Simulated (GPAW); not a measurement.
# Quasiparticle gap of NaNbSe2 (P6_3/mmc) in GPAW, part 2 of 2

How does a plane-wave GW calculation on NaNbSe2 (P6_3/mmc) run from the first input to the gap?

GPAW 26.7.0; LDA and many-body steps on it, plane waves. Known limits of the many-body steps: not at the basis limit; no spin-orbit coupling; coarse k mesh.

So far. Step 2 (Ground state): The gap is indirect, with the least direct gap 0.74 eV higher. Step 3 (Empty states on the mesh, 3×3×1 mesh, 375 bands): On this mesh the gap is 0.969 eV. The earlier step found 0.415 eV, so this mesh misses an edge.

**4. Screening and self-energy, 3×3×1 mesh, 169 bands, screening to 60 eV**

Now the one-shot GW correction: screening in the RPA, then the self-energy of the levels asked for.

This step: G0W0 on LDA, plane waves, PAW.

run.py reads:

```python
import json
import numpy as np
from gpaw.mpi import world
from gpaw.response.g0w0 import G0W0

gw = G0W0('full.gpw',
    filename='gw',
    kpts=[0, 1, 2],
    bands=(30, 34),
    ecut=60,
    nbands=169,
    integrate_gamma='WS',
    ppa=True)
gw.calculate()
res = {mode: {k: v for k, v in r.items() if k != 'sigma_eskwn'}
       for mode, r in gw.all_results.items()}

if world.rank == 0:
    with open('result.json', 'w') as f:
        json.dump(res, f, default=lambda x: x.tolist())
```

Command:

```console
$ mpirun -n 4 gpaw python run.py
```

Numbers of over 12 decimals in the logs are rounded to 6 here.

Log:

```text
Using integrator: PointIntegrator
FrequencyGridDescriptor(from 0.000+0.000j to 0.000+27.211j eV, 2 points)
Nonperiodic BCs:  [False False False]
Using integrator: PointIntegrator
FrequencyGridDescriptor(from 0.000+0.000j to 0.000+27.211j eV, 2 points)
Nonperiodic BCs:  [False False False]
  ___  _ _ _
 |   || | | |
 | | || | | |
 |__ ||_____|
 |___|

BZ k-points: Symmetries present (total): 12

  [... matrices ...]
9 k-points: 3 x 3 x 1 Monkhorst-Pack grid
3 k-points in the irreducible part of the Brillouin zone
       k-points in crystal coordinates                weights
   0:     0.00000000    0.00000000    0.00000000          1/9
   1:     0.33333333    0.00000000    0.00000000          6/9
   2:     0.33333333    0.33333333    0.00000000          2/9

Distributing spins, k-points and bands (1 x 3 x 4) over 4 processes
Number of blocks: 1

Quasi particle states:
k-points (IBZ indices): [0, 1, 2]
Band range: (30, 34)
  [... matrices ...]
Computational parameters:
Plane wave cut-off: 60 eV
Number of bands: 169
Coulomb cutoff: None
Broadening: 0.1 eV

fxc modes: GW
Kernel: RPA
Using Godby-Needs plasmon-pole approximation:
  Fitting energy: i*E0, E0 = 1.000 Hartree
Summing all q:

Calculating screened Coulomb potential
No Coulomb truncation
FrequencyGridDescriptor(from 0.000+0.000j to 0.000+27.211j eV, 2 points)
Removing empty qpoint cache files...

Calculating chi0 body with:
    Ground state adapter containing:
    Number of spins: 1
    Number of kpoints: 9
    Number of irreducible kpoints: 3
    Number of completely occupied states: 32
    Number of partially occupied states: 32
    Occupied states memory: 12.65625 M / cpu

    Linear response parametrization:
    q_c: [0.0, 0.0, 0.0]
    Number of frequency points: 2
    Planewave cutoff: 60.0
    Number of bands: 169
    Number of planewaves: 175
    Broadening (eta): 1e-06
    comm.size: 4
    kncomm.size: 4
    blockcomm.size: 1

    Memory estimate of potentially large arrays:
        chi0_wGG: 0.934601 M / cpu
Integrating chi0 body.

Symmetries of q_c:
    Direct symmetries (Uq -> q): 12
    Indirect symmetries (TUq -> q): 0
In total 12 allowed symmetries.

  [... matrices ...]
3 groups of equivalent kpoints. 66.666667% reduction.

Integral kind: response function
Integrating chi0 head and wings.

Symmetries of q_c:
    Direct symmetries (Uq -> q): 12
    Indirect symmetries (TUq -> q): 0
In total 12 allowed symmetries.

  [... matrices ...]
3 groups of equivalent kpoints. 66.666667% reduction.

Integral kind: response function wings

Calculating chi0 body with:
    Ground state adapter containing:
    Number of spins: 1
    Number of kpoints: 9
    Number of irreducible kpoints: 3
    Number of completely occupied states: 32
    Number of partially occupied states: 32
    Occupied states memory: 12.65625 M / cpu

[... the further q-points ...]

Results:
f:      Occupation numbers
eps:     KS-eigenvalues [eV]
vxc:     KS vxc [eV]
exx:     Exact exchange [eV]
sigma:   Self-energies [eV]
dsigma:  Self-energy derivatives
Z:       Renormalization factors
qp:      QP-energies [eV]

k-point 0 (0): (0.000, 0.000, 0.000)                GW
band       f     eps     vxc     exx   sigma  dsigma       Z      qp
                                                                   GW
  30   1.000   6.011 -14.173 -14.077   0.502  -0.285   0.778   6.476
  31   1.000   7.043 -17.210 -16.635   0.369  -0.289   0.776   7.775
  32   0.000   9.204 -17.873 -12.701  -3.655  -0.281   0.781  10.387
  33   0.000   9.204 -17.873 -12.701  -3.656  -0.281   0.781  10.387

k-point 1 (1): (0.333, 0.000, 0.000)                GW
band       f     eps     vxc     exx   sigma  dsigma       Z      qp
                                                                   GW
  30   1.000   5.980 -15.415 -15.788   0.990  -0.292   0.774   6.458
  31   1.000   6.131 -15.800 -16.150   1.005  -0.291   0.775   6.638
  32   0.000   8.049 -14.839 -10.276  -3.403  -0.268   0.788   8.964
  33   0.000   8.719 -15.683 -10.466  -3.877  -0.264   0.791   9.779

k-point 2 (2): (0.333, 0.333, 0.000)                GW
band       f     eps     vxc     exx   sigma  dsigma       Z      qp
                                                                   GW
  30   1.000   7.080 -16.696 -16.642   0.725  -0.291   0.775   7.684
  31   1.000   7.080 -16.696 -16.642   0.725  -0.291   0.775   7.684
  32   0.000   8.583 -18.775 -13.421  -3.671  -0.308   0.765   9.871
  33   0.000   8.586 -18.757 -13.395  -3.680  -0.308   0.765   9.872
```

The job ended after 20 s (4 MPI ranks of Arm Neoverse V2, shared host; peak memory 1.6 GiB).

Numbers from this step:

| Quantity | Value |
| --- | --- |
| G0W0 gap on the points computed | 1.189 eV |
| least direct G0W0 gap on the computed points | 2.187 eV |
| Z at the valence top | 0.7756 |
| Z at the conduction bottom | 0.7885 |
| starting gap on the mesh | 0.9695 eV |
| k of the valence top | 0, 0, 0 |
| k of the conduction bottom | 0.3333, 0, 0 |

The gap on the mesh goes from 0.97 eV to 1.19 eV, a correction of +0.22 eV. The start differs from the 0.41 eV found before because the two sample other k points.

Limits: finite bands, cutoff and mesh; no spin-orbit coupling; coarse k mesh. v1 is the top filled band, c1 the lowest empty one. Levels before and after the correction, in eV, zero at the valence-band top of each column:

|  | conduction bottom | valence top |
| --- | --- | --- |
| Kohn-Sham | 0.97 | 0.00 |
| G0W0 | 1.19 | 0.00 |

|  | level | energy (eV) |
| --- | --- | --- |
| Kohn-Sham | Γ v2 | -1.069 |
| Kohn-Sham | Γ v1 | -0.037 |
| Kohn-Sham | Γ c1-c2 | 2.124 |
| Kohn-Sham | (0.333 0 0) v2 | -1.100 |
| Kohn-Sham | (0.333 0 0) v1 | -0.949 |
| Kohn-Sham | (0.333 0 0) c1 | 0.969 |
| Kohn-Sham | (0.333 0 0) c2 | 1.639 |
| G0W0 | Γ v2 | -1.299 |
| G0W0 | Γ v1 | 0.000 |
| G0W0 | Γ c1-c2 | 2.612 |
| G0W0 | (0.333 0 0) v2 | -1.318 |
| G0W0 | (0.333 0 0) v1 | -1.137 |
| G0W0 | (0.333 0 0) c1 | 1.189 |
| G0W0 | (0.333 0 0) c2 | 2.003 |

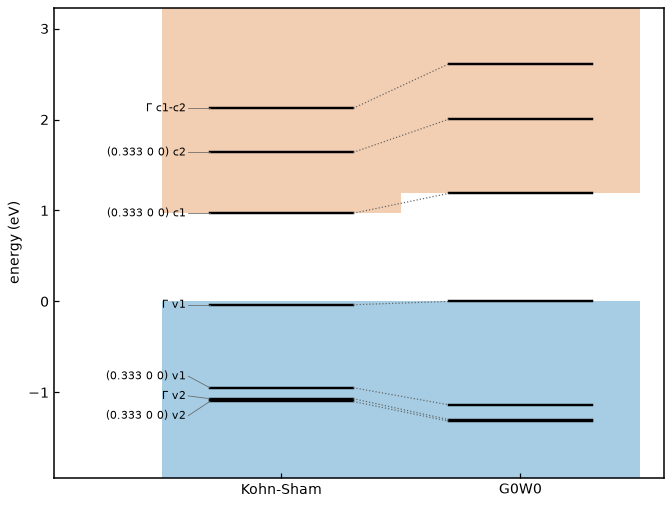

Levels before and after the correction. Shaded: valence and conduction bands.

**5. Where the time went**

Times are wall times on the hardware named with each run, good to a factor of about two.

| step | time | share | memory (GiB) |
| --- | --- | --- | --- |
| ground state | 19 s | 23 % | 0.86 |
| empty states on the mesh | 42 s | 52 % | 2.9 |
| screening and self-energy | 20 s | 25 % | 1.6 |

**6. Outcome**

```
LDA gap                              : 0.41 eV, indirect
G0W0 gap on the mesh                 : 1.19 eV
G0W0 gap over the zone (rigid shift) : 0.63 eV
GW settings                          : 3×3×1 mesh, 169 bands, screening to 60 eV, Godby-Needs plasmon pole
known limits                         : not at the basis limit; no spin-orbit coupling; coarse k mesh
```

**Reading.** G0W0 moves the gap on the mesh from 0.97 eV to 1.19 eV (+0.22 eV), with Z of 0.78 and 0.79 at the edges. The mesh misses the band edges by 0.55 eV in all; a rigid shift gives 0.63 eV for the zone. The dearest step here is «empty states on the mesh». Bands and cutoff are finite, so the gap is not at the basis limit. The miss can reach some tenths of an eV and take either sign; the mesh is an error of its own. These stock PAW sets were not made for GW; the filled d or f shell of Se lies in the frozen core, which bears on start and correction. A denser mesh or path gives a starting gap of 0.41 eV: the GW mesh misses a band edge, so its gaps are not the fundamental one. The 3×3×1 mesh is coarse for this cell, which bears on the long-range parts of exchange and screening. The many-body steps are scalar-relativistic: spin-orbit coupling is not in them.

[Paths, hosts, dates, memory and timing lines, banners, echoed tables and standing remarks are left out of the program output.]

[Logs are printed without paths, hosts, clocks, repeated set-up lines and the standing remarks that a program may print on its own settings, such as how far it seeks lower states.]

[Runs of the session that timed out or met a known fault of the program may be left out.]

[Hosts, paths, dates, database ids (printed as entryN), source tags and the programs' standing remarks are cut or masked in the printed files.]
